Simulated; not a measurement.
## Run report: Al₁₆HCN₁₆F₃, geometry relaxation (part 1 of 6)

- system: Al₁₆HCN₁₆F₃ (slab, 37 atoms in the cell)
- method: DFT PBE+D3(BJ), scalar-relativistic, plane waves, PAW, no spin polarisation

The structure derives from an entry of the Crystallography Open Database. The input holds or restrains some coordinates. Forces given for the steps count only the free coordinates. It belongs to a series of runs on one base structure; here: 1 CHF3 a cell, donor, over a hollow N-Al site.

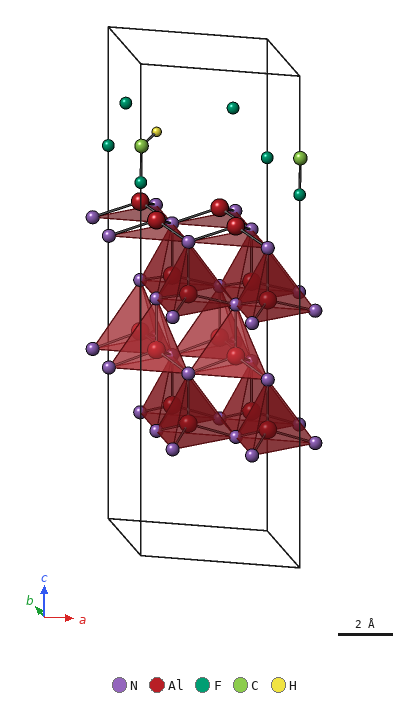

**Figure 1.** The input geometry (polyhedral view of the cell of the calculation, with the vacuum cut short, seen slightly off an axis; polyhedra are completed across the faces of the cell). An atom can appear more than once, as a periodic image.

Key numbers:

| quantity | value |
| --- | --- |
| outcome | converged under the restraints of the input |
| electrons treated | 154 |
| free energy | −17470.8022 eV |
| work function, top face | 3.10 eV |
| work function, bottom face | 7.71 eV |
| Fermi energy | 0.577 eV |
| gap on the k-point mesh | none (metallic) |
| final volume | 935.16 Å³ |
| work function (upper face) | 3.10 eV |
| largest force (length of the vector) at the end, held atoms and coordinates included | 2.915 eV/Å |
| hardware | 4 threads of Arm Neoverse V1, 24 GiB of memory available, shared host |
| wall time | 18 min (CPU time 70 min) |
| peak memory | 2.9 GiB |

Notes:

The electronic state found may not be the lowest one. Notes on the run: the exchange-correlation potential is rough where the density is thin.

The input:
```yaml
crystal:
  lattice:
    - [6.2188310357, 0.0, 0.0]
    - [-3.1094155179, 5.3856656588, 0.0]
    - [0.0, 0.0, 27.9214460798]
  atoms:
    - { symbol: "N", position: [0.1666666667, 0.3333333333, 0.2865181115] }
    - { symbol: "N", position: [0.1666666667, 0.8333333333, 0.2865181115] }
    - { symbol: "N", position: [0.6666666667, 0.3333333333, 0.2865181115] }
    - { symbol: "N", position: [0.6666666667, 0.8333333333, 0.2865181115] }
    - { symbol: Al, position: [0.3333333333, 0.1666666667, 0.3075796723] }
    - { symbol: Al, position: [0.3333333333, 0.6666666667, 0.3075796723] }
    - { symbol: Al, position: [0.8333333333, 0.1666666667, 0.3075796723] }
    - { symbol: Al, position: [0.8333333333, 0.6666666667, 0.3075796723] }
    - { symbol: "N", position: [0.3333333333, 0.1666666667, 0.3756751084] }
    - { symbol: "N", position: [0.3333333333, 0.6666666667, 0.3756751084] }
    - { symbol: "N", position: [0.8333333333, 0.1666666667, 0.3756751084] }
    - { symbol: "N", position: [0.8333333333, 0.6666666667, 0.3756751084] }
    - { symbol: Al, position: [0.1666666667, 0.3333333333, 0.3967366692] }
    - { symbol: Al, position: [0.1666666667, 0.8333333333, 0.3967366692] }
    - { symbol: Al, position: [0.6666666667, 0.3333333333, 0.3967366692] }
    - { symbol: Al, position: [0.6666666667, 0.8333333333, 0.3967366692] }
    - { symbol: "N", position: [0.1666666667, 0.3333333333, 0.4667440838] }
    - { symbol: "N", position: [0.1666666667, 0.8333333333, 0.4667440838] }
    - { symbol: "N", position: [0.6666666667, 0.3333333333, 0.4667440838] }
    - { symbol: "N", position: [0.6666666667, 0.8333333333, 0.4667440838] }
    - { symbol: Al, position: [0.3333333333, 0.1666666667, 0.4841180161] }
    - { symbol: Al, position: [0.3333333333, 0.6666666667, 0.4841180161] }
    - { symbol: Al, position: [0.8333333333, 0.1666666667, 0.4841180161] }
    - { symbol: Al, position: [0.8333333333, 0.6666666667, 0.4841180161] }
    - { symbol: "N", position: [0.3333333333, 0.1666666667, 0.5550459706] }
    - { symbol: "N", position: [0.3333333333, 0.6666666667, 0.5550459706] }
    - { symbol: "N", position: [0.8333333333, 0.1666666667, 0.5550459706] }
    - { symbol: "N", position: [0.8333333333, 0.6666666667, 0.5550459706] }
    - { symbol: Al, position: [0.1666666667, 0.3333333333, 0.5735521491] }
    - { symbol: Al, position: [0.1666666667, 0.8333333333, 0.5735521491] }
    - { symbol: Al, position: [0.6666666667, 0.3333333333, 0.5735521491] }
    - { symbol: Al, position: [0.6666666667, 0.8333333333, 0.5735521491] }
    - { symbol: F, position: [-0.2266851878, -0.0575944113, 0.7055367171] }
    - { symbol: C, position: [0.0065854703, 0.0093922425, 0.688177301] }
    - { symbol: F, position: [0.0, 0.0, 0.6387350194] }
    - { symbol: F, position: [0.0790400608, -0.1527214578, 0.7055367171] }
    - { symbol: H, position: [0.1410343744, 0.2009171293, 0.7000033361] }
basis:
  ecutwfc: 420
kpoints:
  mp_grid: { grid: [3, 3, 1] }
hamiltonian:
  xc: pbe
  dispersion: d3bj
scf:
  occupations: { method: gaussian, width: 0.05 }
output:
  forces: true
  eigenvalues: true
  write_density: true
  write_potential: true
  elf: true
  volumetric_format: npy
relax:
  adjacent_minimum: "off"
  f_tol: 0.04
  max_steps: 100
  constraints: [{ sites: [0, 1, 2, 3, 4, 5, 6, 7, 8, 9, 10, 11, 12, 13, 14, 15] }]
efield:
  axis: 3
  dipole_correction: true
  ramp_width: 0.04
```

Launch command:
```bash
dft run input.yaml --threads 4 --pin off --max-ram 10240MiB --backend cpu --events-out ev --progress --plain --runs-dir out
```

Output:
```
Engine: dft, aarch64-unknown-linux-gnu
Pseudopotentials: kind: paw
Pseudopotential: N, paw, valence charge 5, recommended cutoff 420 eV (normal), N.paw
Pseudopotential: Al, paw, valence charge 3, recommended cutoff 420 eV (normal), Al.paw
Pseudopotential: F, paw, valence charge 7, recommended cutoff 420 eV (normal), F.paw
Pseudopotential: C, paw, valence charge 4, recommended cutoff 420 eV (normal), C.paw
Pseudopotential: H, paw, valence charge 1, recommended cutoff 420 eV (normal), H.paw
Functional definition: PBE
  parameter kappa = 0.804
  parameter beta = 0.06672455060314922
  exchange = pbe_x(kappa = kappa, mu = beta*pi^2/3)
  correlation = pbe_c(beta = beta)
Crystal: 37 atoms, lattice volume = 935.160 Å³
Basis set: ecut = 420 eV, 18267 PW (Γ), exchange–correlation on 90×90×384 points (8 copies of the dense FFT grid, shifted against one another)
Bands: 114, of which v1, the nominal top of the filled ones, is band 77 counted from 1 (76 counted from 0)
Symmetry: 1 space group operations
Space group: P1 (ITA 1), of the structure as read, at distance tolerance 9.8e-5 Å
k-points: 5 of 9 (time reversal used)
Non-local potential: N, projectors of the file, l = 0: 2, l = 1: 2, l = 2: 1
Non-local potential: Al, projectors of the file, l = 0: 2, l = 1: 2, l = 2: 1
Non-local potential: F, projectors of the file, l = 0: 2, l = 1: 2, l = 2: 1
Non-local potential: C, projectors of the file, l = 0: 2, l = 1: 2, l = 2: 1
Non-local potential: H, projectors of the file, l = 0: 2, l = 1: 1
PAW form: soft (Blöchl's): semilocal exchange-correlation on the pseudo side does not see the compensation charge
PAW one-centre angular grid: N, 110 points (default); XC on 64 Gauss nodes
PAW one-centre angular grid: Al, 110 points (default); XC on 64 Gauss nodes
PAW one-centre angular grid: F, 110 points (default); XC on 64 Gauss nodes
PAW one-centre angular grid: C, 110 points (default); XC on 64 Gauss nodes
PAW one-centre angular grid: H, 110 points (default); XC on 64 Gauss nodes
Initial density: superposition of atomic densities (neutral atoms: chi_scale 0, normalization atom), corrected by the library's trained network
Initial wavefunctions: pseudopotential atomic-orbital guess
Functional: x = pbe(κ = 0.804, μ = 0.2195149727645171), c = pbe(β = 0.06672455060314922)
SCF iter   1: F=—  HF=-17470.992348 eV  |F-HF|=—  |Δ(HF+E_count)|=         —  Δρ=1.65e-2  dr2=5.16e1  ethr=1.77e-3  p=0.371 e·Å  D=7.17e-2 V/Å  ΔV_dip=-2.00 eV  dr2_dipole=3.06e1  V_vac-E_F(+/−)=5.27/7.27 eV  ⟨swp⟩=7.8  Hψ=3129  notcnv=0  defer=105
efield: sawtooth ramp at fractional position 0.9760 (placed from the atoms, in the widest stretch of the axis that holds none; the zero of the levels goes with the place), width 0.0400; the density the first Hamiltonian is built on has a dipole p = 0.371 e·Å; the dipole correction subtracts the counter field D = 7.17e-2 V/Å, which shifts the + side's vacuum level by -2.00 eV against the − side's; the planar-averaged density in the ramp window peaks in size at 1.8e-5 e/Å³
preconditioner: auto → LDOS  [insulator: Δε(μ)=0.154 eV  Ē_g=12.154 eV  σ=0.050 eV  W_gap=0.51  n_scr=106 (ndim 8)  ℏωp=14.8 eV  f_vac=0.523  D(μ)=5.36/eV (n_scr^D=8)  ε∞_Penn≈2.5  β→1.0]
SCF iter   2: F=—  HF=-17476.168689 eV  |F-HF|=—  |Δ(HF+E_count)|=    5.18e0  Δρ=4.87e-2  dr2=4.93e2  ethr=1.77e-3  p=1.327 e·Å  D=2.57e-1 V/Å  ΔV_dip=-7.17 eV  dr2_dipole=2.81e2  V_vac-E_F(+/−)=0.63/7.80 eV  ⟨swp⟩=3.6  Hψ=1078  notcnv=0  defer=153  recentre
SCF iter   3: F=—  HF=-17470.206224 eV  |F-HF|=—  |Δ(HF+E_count)|=    5.96e0  Δρ=5.83e-3  dr2=5.14e0  ethr=1.77e-3  p=0.563 e·Å  D=1.09e-1 V/Å  ΔV_dip=-3.04 eV  dr2_dipole=3.45e0  V_vac-E_F(+/−)=4.43/7.47 eV  ⟨swp⟩=3.2  Hψ=1043  notcnv=0  defer=124
SCF iter   4: F=—  HF=-17470.149792 eV  |F-HF|=—  |Δ(HF+E_count)|=   5.64e-2  Δρ=5.56e-3  dr2=5.27e0  ethr=1.77e-3  p=0.666 e·Å  D=1.29e-1 V/Å  ΔV_dip=-3.60 eV  dr2_dipole=3.27e0  V_vac-E_F(+/−)=3.90/7.49 eV  ⟨swp⟩=2.0  Hψ=669  notcnv=0  defer=131
SCF iter   5: F=—  HF=-17469.994434 eV  |F-HF|=—  |Δ(HF+E_count)|=   1.55e-1  Δρ=4.65e-3  dr2=3.39e0  ethr=1.77e-3  p=0.821 e·Å  D=1.59e-1 V/Å  ΔV_dip=-4.44 eV  dr2_dipole=1.91e0  V_vac-E_F(+/−)=3.13/7.56 eV  ⟨swp⟩=2.0  Hψ=437  notcnv=0  defer=131
SCF iter   6: F=—  HF=-17470.021763 eV  |F-HF|=—  |Δ(HF+E_count)|=   2.73e-2  Δρ=3.80e-3  dr2=1.98e0  ethr=1.77e-3  p=0.922 e·Å  D=1.78e-1 V/Å  ΔV_dip=-4.98 eV  dr2_dipole=1.02e0  V_vac-E_F(+/−)=2.67/7.65 eV  ⟨swp⟩=1.4  Hψ=666  notcnv=0  defer=150
SCF iter   7: F=—  HF=-17470.003993 eV  |F-HF|=—  |Δ(HF+E_count)|=   1.78e-2  Δρ=2.83e-3  dr2=1.54e0  ethr=1.28e-3  p=0.936 e·Å  D=1.81e-1 V/Å  ΔV_dip=-5.06 eV  dr2_dipole=8.30e-1  V_vac-E_F(+/−)=2.59/7.64 eV  ⟨swp⟩=2.0  Hψ=440  notcnv=0  defer=150
SCF iter   8: F=—  HF=-17469.968267 eV  |F-HF|=—  |Δ(HF+E_count)|=   3.57e-2  Δρ=1.67e-3  dr2=8.83e-2  ethr=9.98e-4  p=0.923 e·Å  D=1.79e-1 V/Å  ΔV_dip=-4.99 eV  dr2_dipole=1.51e-2  V_vac-E_F(+/−)=2.67/7.66 eV  ⟨swp⟩=2.0  Hψ=550  notcnv=0  defer=153
SCF iter   9: F=—  HF=-17469.960018 eV  |F-HF|=—  |Δ(HF+E_count)|=   8.25e-3  Δρ=1.23e-3  dr2=3.58e-2  ethr=5.73e-5  p=0.942 e·Å  D=1.82e-1 V/Å  ΔV_dip=-5.09 eV  dr2_dipole=9.53e-3  V_vac-E_F(+/−)=2.59/7.68 eV  ⟨swp⟩=2.8  Hψ=974  notcnv=0  defer=148
SCF iter  10: F=—  HF=-17469.954409 eV  |F-HF|=—  |Δ(HF+E_count)|=   5.61e-3  Δρ=6.34e-4  dr2=8.90e-2  ethr=2.32e-5  p=0.916 e·Å  D=1.77e-1 V/Å  ΔV_dip=-4.95 eV  dr2_dipole=5.14e-2  V_vac-E_F(+/−)=2.72/7.67 eV  ⟨swp⟩=2.0  Hψ=504  notcnv=0  defer=148
SCF iter  11: F=—  HF=-17469.956088 eV  |F-HF|=—  |Δ(HF+E_count)|=   1.68e-3  Δρ=1.83e-3  dr2=4.38e-1  ethr=2.32e-5  p=0.891 e·Å  D=1.72e-1 V/Å  ΔV_dip=-4.81 eV  dr2_dipole=2.33e-1  V_vac-E_F(+/−)=2.84/7.66 eV  ⟨swp⟩=2.0  Hψ=495  notcnv=0  defer=148  recentre
SCF iter  12: F=—  HF=-17469.954061 eV  |F-HF|=—  |Δ(HF+E_count)|=   2.03e-3  Δρ=7.05e-4  dr2=9.60e-2  ethr=2.32e-5  p=0.900 e·Å  D=1.74e-1 V/Å  ΔV_dip=-4.86 eV  dr2_dipole=5.12e-2  V_vac-E_F(+/−)=2.81/7.67 eV  ⟨swp⟩=1.0  Hψ=559  notcnv=0  defer=148
SCF iter  13: F=—  HF=-17469.956361 eV  |F-HF|=—  |Δ(HF+E_count)|=   2.30e-3  Δρ=1.74e-3  dr2=4.29e-1  ethr=2.32e-5  p=0.887 e·Å  D=1.72e-1 V/Å  ΔV_dip=-4.79 eV  dr2_dipole=2.32e-1  V_vac-E_F(+/−)=2.87/7.66 eV  ⟨swp⟩=1.4  Hψ=620  notcnv=0  defer=148  recentre
SCF iter  14: F=—  HF=-17469.953275 eV  |F-HF|=—  |Δ(HF+E_count)|=   3.09e-3  Δρ=2.79e-4  dr2=5.44e-3  ethr=2.32e-5  p=0.894 e·Å  D=1.73e-1 V/Å  ΔV_dip=-4.83 eV  dr2_dipole=2.71e-3  V_vac-E_F(+/−)=2.84/7.67 eV  ⟨swp⟩=1.0  Hψ=422  notcnv=0  defer=148
SCF iter  15: F=—  HF=-17469.953234 eV  |F-HF|=—  |Δ(HF+E_count)|=   4.08e-5  Δρ=2.15e-4  dr2=3.43e-3  ethr=3.53e-6  p=0.893 e·Å  D=1.73e-1 V/Å  ΔV_dip=-4.83 eV  dr2_dipole=1.86e-3  V_vac-E_F(+/−)=2.84/7.67 eV  ⟨swp⟩=1.4  Hψ=454  notcnv=0  defer=148
SCF iter  16: F=—  HF=-17469.953235 eV  |F-HF|=—  |Δ(HF+E_count)|=   9.40e-7  Δρ=9.64e-5  dr2=2.39e-4  ethr=2.23e-6  p=0.894 e·Å  D=1.73e-1 V/Å  ΔV_dip=-4.83 eV  dr2_dipole=9.58e-5  V_vac-E_F(+/−)=2.84/7.67 eV  ⟨swp⟩=1.0  Hψ=422  notcnv=0  defer=148
SCF iter  17: F=—  HF=-17469.953247 eV  |F-HF|=—  |Δ(HF+E_count)|=   1.17e-5  Δρ=3.85e-5  dr2=4.25e-5  ethr=1.56e-7  p=0.894 e·Å  D=1.73e-1 V/Å  ΔV_dip=-4.83 eV  dr2_dipole=1.16e-5  V_vac-E_F(+/−)=2.84/7.67 eV  ⟨swp⟩=2.0  Hψ=485  notcnv=0  defer=148
SCF iter  18: F=-17469.953243 eV  HF=-17469.953253 eV  |F-HF|=1.01e-5  |Δ(HF+E_count)|=   6.11e-6  Δρ=3.36e-5  dr2=1.64e-5  ethr=2.60e-8  p=0.894 e·Å  D=1.73e-1 V/Å  ΔV_dip=-4.83 eV  dr2_dipole=4.19e-6  V_vac-E_F(+/−)=2.84/7.67 eV  ⟨swp⟩=36.4  Hψ=8321  notcnv=0
SCF 1 converged in 18 iterations: F = -17469.953243 eV  dr2 = 1.64e-5
  Residual-converged pass: ⟨swp⟩=1.0  Hψ=590  notcnv=0  max |occ|·‖R‖ = 7.0e-9 eV (tolerance 1.0e-8 eV)  dr2=1.64e-5  dr2_onsite=3.24e-7  max |Δocc| = 8.0e-11
  greatest PAW one-centre occupation: 0.934 electrons in one spin orbital (limit 2), on the F atom at site 34 (counted from 0), in its partial waves of l = 0
relax step   1: F+E_penalty+E_count = -17469.95324305 eV  Δ(F+E_penalty+E_count) = +0.000e0 eV  max|allowed force component| = 2.318e0 eV/Å  Δτ_max = 0.0000 Å  (18 SCF iters, dr2 threshold 4.00e-5 eV, accepted)
Initial density: handed on by an earlier stage of this run
Initial wavefunctions: those handed on with the density
iter 1 solved again at ethr=1.18e-3 eV; its pass at ethr=3.10e-3 eV (dr2=1.82e0 eV) is discarded
```
